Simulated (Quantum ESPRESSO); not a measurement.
# Neighbours in OsTe₂, shell by shell

OsTe₂ in the cubic space group Pa3̄, with a = 6.401 Å. The picture shows the structure after relaxing cell and atoms with PBEsol in Quantum ESPRESSO.

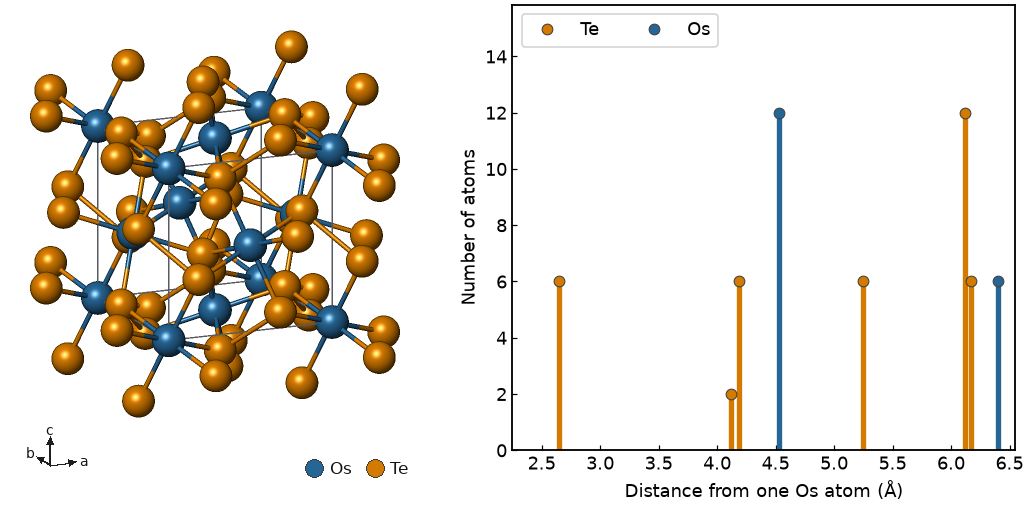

Counting outward from one Os, the atoms come in shells: 6 Te at 2.65 Å, 2 Te at 4.12 Å, 6 Te at 4.19 Å and 12 Os at 4.53 Å. A pair distribution function has its peaks at these distances, each broadened by the atoms' motion. The nearest other Os atoms lie 4.53 Å away, 1.71 times as far as the first shell.

```
distance (Å)  element  atoms
       2.647       Te      6
       4.117       Te      2
       4.189       Te      6
       4.526       Os     12
       5.243       Te      6
       6.119       Te     12
       6.167       Te      6
       6.401       Os      6
```

Run time: 18 min on 4 MPI ranks of Arm Neoverse V1, shared host (Quantum ESPRESSO's pw.x, cell relaxation, PBEsol, Te2Os, 12 atoms, k-mesh 4×4×4, cutoff 1088.5 eV).

[This study's Quantum ESPRESSO runs used version 7.5.]
